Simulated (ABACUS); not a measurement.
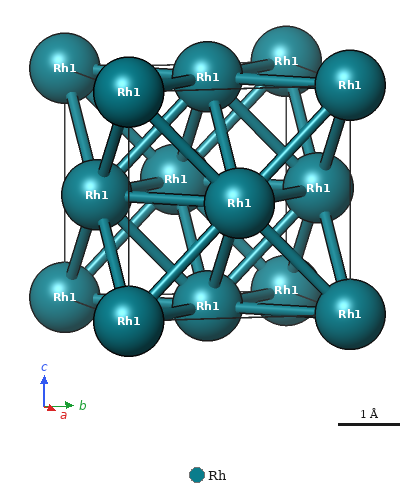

Fig. 1: The input geometry (ball-and-stick view of the cell 4 times as large as that of the calculation, set on its symmetry axes, seen slightly off an axis; atoms are numbered from 1 in the order of the input). Near neighbours in the crystal (not all of them lie inside the picture): Rh has 12 Rh at 2.68 Å.

# Rh: band-structure run

System: Rh (Fm-3m, 1 atom in the cell).
Method: Kohn-Sham DFT of a periodic cell, PBE, PseudoDojo NC SR 0.5 PBE stringent, no spin polarisation (ABACUS 3.10.1).

The structure derives from an entry of the Crystallography Open Database. It belongs to a series of runs on one base structure; here: bands on the converged density.

**The input**
```
INPUT_PARAMETERS
suffix              Rh
calculation         nscf
basis_type          pw
pseudo_dir          ./
symmetry            -1
dft_functional      pbe
ecutwfc             89.0
pseudo_rcut         10
nspin               1
nbands              19
ks_solver           dav
smearing_method     fd
smearing_sigma      0.00367493
scf_thr             1e-08
scf_nmax            100
mixing_type         broyden
mixing_beta         0.7
init_chg            file
pw_diag_thr         1e-07
out_band            1
kpar                4
```

**File STRU**
```
ATOMIC_SPECIES
Rh 102.9055 Rh.upf

LATTICE_CONSTANT
1.8897261246

LATTICE_VECTORS
0.0000000000 1.8978500000 1.8978500000
1.8978500000 0.0000000000 1.8978500000
1.8978500000 1.8978500000 0.0000000000

ATOMIC_POSITIONS
Direct

Rh
0.0
1
0.0000000000 0.0000000000 0.0000000000 1 1 1
```

**File KPT**
```
K_POINTS
12
Line
0.00000000 0.00000000 0.00000000 10 // G
0.50000000 0.00000000 0.50000000 10 // X
0.50000000 0.25000000 0.75000000 10 // W
0.37500000 0.37500000 0.75000000 10 // K
0.00000000 0.00000000 0.00000000 10 // G
0.50000000 0.50000000 0.50000000 10 // L
0.62500000 0.25000000 0.62500000 10 // U
0.50000000 0.25000000 0.75000000 10 // W
0.50000000 0.50000000 0.50000000 10 // L
0.37500000 0.37500000 0.75000000 1 // K
0.62500000 0.25000000 0.62500000 10 // U
0.50000000 0.00000000 0.50000000 1 // X
```

Run on 4 threads of Intel Xeon (Sapphire Rapids), 16 GiB of memory available, shared host.

Launched with:
```bash
OMP_NUM_THREADS=1 mpirun -np 4 abacus > log
```

**Log**
```
ABACUS v3.10.1

               Atomic-orbital Based Ab-initio Computation at UStc

 ------------------------------------------------------------------------------------

 READING GENERAL INFORMATION
                           global_out_dir = OUT.Rh/
                           global_in_card = INPUT
                               pseudo_dir = ./
                              orbital_dir =
                                    DSIZE = 4
                                    GSIZE = 1

 READING UNITCELL INFORMATION
                                    ntype = 1
                  lattice constant (Bohr) = 1.88973
              lattice constant (Angstrom) = 1

 READING ATOM TYPE 1
                               atom label = Rh
                      L=0, number of zeta = 1
                      L=1, number of zeta = 1
                      L=2, number of zeta = 1
             number of atom for this type = 1

                        TOTAL ATOM NUMBER = 1
DIRECT COORDINATES
    atom                   x                   y                   z     mag                  vx                  vy                  vz
taud_Rh1            0.0000000000        0.0000000000        0.0000000000  0.0000        0.0000000000        0.0000000000        0.0000000000

                          Volume (Bohr^3) = 92.2597
                             Volume (A^3) = 13.6715

 Lattice vectors: (Cartesian coordinate: in unit of a_0)
                   +0            +1.89785            +1.89785
             +1.89785                  +0            +1.89785
             +1.89785            +1.89785                  +0
 Reciprocal vectors: (Cartesian coordinate: in unit of 2 pi/a_0)
            -0.263456           +0.263456           +0.263456
            +0.263456           -0.263456           +0.263456
            +0.263456           +0.263456           -0.263456
 The esolver type has been set to : ksdft_pw

                PAO radial cut off (Bohr) = 10

 Read in pseudopotential file is Rh.upf
                     pseudopotential type = NC
          exchange-correlation functional = PBE
                 nonlocal core correction = 1
                        valence electrons = 17
                                     lmax = 2
                           number of zeta = 4
                     number of projectors = 6
                           L of projector = 0
                           L of projector = 0
                           L of projector = 1
                           L of projector = 1
                           L of projector = 2
                           L of projector = 2
     initial pseudo atomic orbital number = 10

 SETUP THE ELECTRONS NUMBER
            electron number of element Rh = 17
      total electron number of element Rh = 17
            AUTOSET number of electrons:  = 17
                           occupied bands = 9
                                   NBANDS = 19
                                   NLOCAL = 9

%%%%%%%%%%%%%%%%%%%%%%%%%%%%%%%%%%%%%%%%%%%%%%%%%%%%%%%%%%%%%%%%%%%%%%%%%%%%%%%%%%%%%%%%%%%%%%%%%%%%%%%%%%
 Warning: the number of valence electrons in pseudopotential > 9 for Rh: [Kr] 4d8 5s1
 Pseudopotentials with additional electrons can yield (more) accurate outcomes, but may be less efficient.
 If you're confident that your chosen pseudopotential is appropriate, you can safely ignore this warning.
%%%%%%%%%%%%%%%%%%%%%%%%%%%%%%%%%%%%%%%%%%%%%%%%%%%%%%%%%%%%%%%%%%%%%%%%%%%%%%%%%%%%%%%%%%%%%%%%%%%%%%%%%%

 SETUP THE PLANE WAVE BASIS
 energy cutoff for charge/potential (unit:Ry) = 356
            fft grid for charge/potential = [ 32, 32, 32 ]
                        fft grid division = [ 1, 1, 1 ]
        big fft grid for charge/potential = [ 32, 32, 32 ]
                                     nbxx = 32768
                                     nrxx = 32768

 SETUP PLANE WAVES FOR CHARGE/POTENTIAL
                    number of plane waves = 10417
                         number of sticks = 637

 PARALLEL PW FOR CHARGE/POTENTIAL
     PROC   COLUMNS(POT)             PW
        1            637          10417
 --------------- sum -------------------
        1            637          10417
                            number of |g| = 156
                                  max |g| = 31.9282
                                  min |g| = 0

----------- Double Check Mixing Parameters Begin ------------
mixing_type: broyden
mixing_beta: 0.7
mixing_gg0: 1
mixing_gg0_min: 0.1
mixing_ndim: 8
----------- Double Check Mixing Parameters End ------------

 SETUP K-POINTS
                                    nspin = 1
                                   nkstot = 102
K-POINTS DIRECT COORDINATES
 KPOINTS    DIRECT_X    DIRECT_Y    DIRECT_Z  WEIGHT
       1  0.00000000  0.00000000  0.00000000  1.0000
       2  0.05000000  0.00000000  0.05000000  1.0000
       3  0.10000000  0.00000000  0.10000000  1.0000
       4  0.15000000  0.00000000  0.15000000  1.0000
       5  0.20000000  0.00000000  0.20000000  1.0000
       6  0.25000000  0.00000000  0.25000000  1.0000
       7  0.30000000  0.00000000  0.30000000  1.0000
       8  0.35000000  0.00000000  0.35000000  1.0000
       9  0.40000000  0.00000000  0.40000000  1.0000
      10  0.45000000  0.00000000  0.45000000  1.0000
      11  0.50000000  0.00000000  0.50000000  1.0000
      12  0.50000000  0.02500000  0.52500000  1.0000
      13  0.50000000  0.05000000  0.55000000  1.0000
      14  0.50000000  0.07500000  0.57500000  1.0000
      15  0.50000000  0.10000000  0.60000000  1.0000
      16  0.50000000  0.12500000  0.62500000  1.0000
      17  0.50000000  0.15000000  0.65000000  1.0000
      18  0.50000000  0.17500000  0.67500000  1.0000
      19  0.50000000  0.20000000  0.70000000  1.0000
      20  0.50000000  0.22500000  0.72500000  1.0000
      21  0.50000000  0.25000000  0.75000000  1.0000
      22  0.48750000  0.26250000  0.75000000  1.0000
      23  0.47500000  0.27500000  0.75000000  1.0000
      24  0.46250000  0.28750000  0.75000000  1.0000
      25  0.45000000  0.30000000  0.75000000  1.0000
      26  0.43750000  0.31250000  0.75000000  1.0000
      27  0.42500000  0.32500000  0.75000000  1.0000
      28  0.41250000  0.33750000  0.75000000  1.0000
      29  0.40000000  0.35000000  0.75000000  1.0000
      30  0.38750000  0.36250000  0.75000000  1.0000
[... 72 further k points ...]

           k-point number in this process = 26
       minimum distributed K point number = 25

[... K-POINTS CARTESIAN COORDINATES: 26 rows ...]

[... K-POINTS DIRECT COORDINATES: 26 rows ...]

 SETUP PLANE WAVES FOR WAVE FUNCTIONS
     energy cutoff for wavefunc (unit:Ry) = 89
              fft grid for wave functions = [ 32, 32, 32 ]
                    number of plane waves = 1807
                         number of sticks = 199

 PARALLEL PW FOR WAVE FUNCTIONS
     PROC   COLUMNS(POT)             PW
        1            199           1807
 --------------- sum -------------------
        1            199           1807

 SETUP NONLOCAL PSEUDOPOTENTIALS IN PLANE WAVE BASIS
 Rh non-local projectors:
 projector 1 L=0
 projector 2 L=0
 projector 3 L=1
 projector 4 L=1
 projector 5 L=2
 projector 6 L=2
      TOTAL NUMBER OF NONLOCAL PROJECTORS = 18

 Init Non-Local PseudoPotential table :
 Init Non-Local-Pseudopotential done.

                                     npwx = 1316

 Make real space PAO into reciprocal space.
       max mesh points in Pseudopotential = 1001
     dq(describe PAO in reciprocal space) = 0.01
                                    max q = 1136

 number of pseudo atomic orbitals for Rh is 4
WARNING: norm of atomic wavefunction # 3 of atomic type Rh is 0.999998, renormalized
WARNING: norm of atomic wavefunction # 4 of atomic type Rh is 0.999701, renormalized

 -------------------------------------------
 NONSELF-CONSISTENT
 -------------------------------------------
                                 init_chg = file
 try to read charge from file
 Read in the charge density: OUT.Rh//Rh-CHARGE-DENSITY.restart

 PW ALGORITHM --------------- ION=   1  ELEC=   1--------------------------------
 k(1/102) Iter steps (avg)=13 threshold=1e-07
 k(2/102) Iter steps (avg)=16 threshold=1e-07
 k(3/102) Iter steps (avg)=14 threshold=1e-07
 k(4/102) Iter steps (avg)=13 threshold=1e-07
 k(5/102) Iter steps (avg)=13 threshold=1e-07
 k(6/102) Iter steps (avg)=13 threshold=1e-07
 k(7/102) Iter steps (avg)=15 threshold=1e-07
 k(8/102) Iter steps (avg)=17 threshold=1e-07
 k(9/102) Iter steps (avg)=19 threshold=1e-07
 k(10/102) Iter steps (avg)=15 threshold=1e-07
 k(11/102) Iter steps (avg)=15 threshold=1e-07
 k(12/102) Iter steps (avg)=19 threshold=1e-07
 k(13/102) Iter steps (avg)=19 threshold=1e-07
 k(14/102) Iter steps (avg)=21 threshold=1e-07
 k(15/102) Iter steps (avg)=20 threshold=1e-07
 k(16/102) Iter steps (avg)=19 threshold=1e-07
 k(17/102) Iter steps (avg)=20 threshold=1e-07
 k(18/102) Iter steps (avg)=17 threshold=1e-07
 k(19/102) Iter steps (avg)=19 threshold=1e-07
 k(20/102) Iter steps (avg)=18 threshold=1e-07
 k(21/102) Iter steps (avg)=19 threshold=1e-07
 k(22/102) Iter steps (avg)=18 threshold=1e-07
 k(23/102) Iter steps (avg)=18 threshold=1e-07
 k(24/102) Iter steps (avg)=17 threshold=1e-07
 k(25/102) Iter steps (avg)=19 threshold=1e-07
 k(26/102) Iter steps (avg)=18 threshold=1e-07
[... levels at 26 k points of this process ...]

 Density error is 0.00000000000
                          Error Threshold = 1.00000000000e-07
----------------------------------------------------------
     Energy           Rydberg                 eV
----------------------------------------------------------
 E_KohnSham     -234.5370027000      -3191.0396285614
 E_KS(sigma->0) -234.5360488384      -3191.0266506090
 E_Harris       -234.5370027000      -3191.0396285614
 E_band         -5.7191664625        -77.8132517006
 E_one_elec     -49.5811358766       -674.5859612336
 E_Hartree      37.6295132414        511.9757930499
 E_xc           -37.8551988576       -515.0464033866
 E_Ewald        -184.7282734841      -2513.3571010863
 E_entropy(-TS) -0.0019077231        -0.0259559048
 E_descf        0.0000000000         0.0000000000
 E_exx          0.0000000000         0.0000000000
 E_Fermi        1.7093445286         23.2568254335
----------------------------------------------------------

 charge density convergence is achieved
 final etot is -3191.0396286 eV
 EFERMI = 23.256825434 eV

 STATE ENERGY(eV) AND OCCUPATIONS    NSPIN == 1
 1/26 kpoint (Cartesian) = 0.0000 0.0000 0.0000 (1291 pws)
       1       -56.1012      0.0196078
       2       -23.5583      0.0196078
       3       -23.5583      0.0196078
       4       -23.5583      0.0196078
       5        14.8269      0.0196078
       6        19.7195      0.0196078
       7        19.7195      0.0196078
       8        19.7195      0.0196078
       9        21.8293      0.0196078
      10        21.8293      0.0196078
      11        38.9929        0.00000
      12        44.4453        0.00000
      13        44.4453        0.00000
      14        44.4453        0.00000
      15        50.0450        0.00000
      16        55.0643        0.00000
      17        55.0643        0.00000
      18        55.0643        0.00000
      19        61.4022        0.00000

 2/26 kpoint (Cartesian) = 0.0000 0.026346 0.0000 (1307 pws)
       1       -56.0975      0.0196078
       2       -23.5767      0.0196078
       3       -23.5651      0.0196078
       4       -23.5651      0.0196078
       5        14.9622      0.0196078
       6        19.6287      0.0196078
       7        19.7891      0.0196078
       8        19.7891      0.0196078
       9        21.7327      0.0196078
      10        21.8634      0.0196078
      11        39.1893        0.00000
      12        43.9782        0.00000
      13        44.4643        0.00000
      14        44.4643        0.00000
      15        50.9334        0.00000
      16        54.3162        0.00000
      17        54.3162        0.00000
      18        55.1527        0.00000
      19        59.8567        0.00000

 3/26 kpoint (Cartesian) = 0.0000 0.052691 0.0000 (1299 pws)
       1       -56.0867      0.0196078
       2       -23.6296      0.0196078
       3       -23.5848      0.0196078
       4       -23.5848      0.0196078
       5        15.3548      0.0196078
       6        19.3734      0.0196078
       7        19.9961      0.0196078
       8        19.9961      0.0196078
       9        21.4661      0.0196078
      10        21.9632      0.0196078
      11        39.7526        0.00000
      12        43.1102        0.00000
      13        44.4373        0.00000
      14        44.4373        0.00000
      15        52.8973        0.00000
      16        52.8973        0.00000
      17        53.0276        0.00000
      18        55.4235        0.00000
      19        57.1076        0.00000

 4/26 kpoint (Cartesian) = 0.0000 0.079037 0.0000 (1307 pws)
       1       -56.0697      0.0196078
       2       -23.7111      0.0196078
       3       -23.6154      0.0196078
       4       -23.6154      0.0196078
       5        15.9555      0.0196078
       6        18.9976      0.0196078
       7        20.3347      0.0196078
       8        20.3347      0.0196078
       9        21.1062      0.0196078
      10        22.1216      0.0196078
      11        40.6112        0.00000
      12        42.3493        0.00000
      13        44.1034        0.00000
      14        44.1034        0.00000
      15        51.8127        0.00000
      16        51.8127        0.00000
      17        54.0838        0.00000
      18        55.7986        0.00000
      19        55.8924        0.00000

 5/26 kpoint (Cartesian) = 0.0000 0.10538 0.0000 (1307 pws)
       1       -56.0484      0.0196078
       2       -23.8120      0.0196078
       3       -23.6538      0.0196078
       4       -23.6538      0.0196078
       5        16.6427      0.0196078
       6        18.5564      0.0196078
       7        20.7939      0.0196078
       8        20.7939      0.0196078
       9        20.8144      0.0196078
      10        22.3263      0.0196078
      11        41.6634        0.00000
      12        41.7876        0.00000
      13        43.1877        0.00000
      14        43.1877        0.00000
      15        51.2408        0.00000
      16        51.6126        0.00000
      17        51.6126        0.00000
      18        56.5861        0.00000
      19        58.7380        0.00000

 6/26 kpoint (Cartesian) = 0.0000 0.13173 0.0000 (1299 pws)
       1       -56.0247      0.0196078
       2       -23.9217      0.0196078
       3       -23.6963      0.0196078
       4       -23.6963      0.0196078
       5        17.1554      0.0196078
       6        18.1026      0.0196078
       7        20.8922      0.0196078
       8        21.3546      0.0196078
       9        21.3546      0.0196078
      10        22.5603      0.0196078
      11        41.2897        0.00000
      12        41.7729        0.00000
      13        41.7729        0.00000
      14        42.7914        0.00000
      15        48.6755        0.00000
      16        52.3300        0.00000
      17        52.3300        0.00000
      18        57.5386        0.00000
      19        58.3174        0.00000

[... levels at 20 further k points ...]

 --------------------------------------------
 !FINAL_ETOT_IS -3191.039628561378 eV
 --------------------------------------------

 Output bands in file: OUT.Rh/BANDS_1.dat
```

**Key numbers**

```tsv
quantity	value
outcome	converged
space group (tolerance 0.01 Å)	Fm-3m (225)
electrons treated	17
Fermi energy of the self-consistent step	22.861 eV
wall time	2.4 s (CPU time 9.4 s)
peak memory	0.36 GiB
```
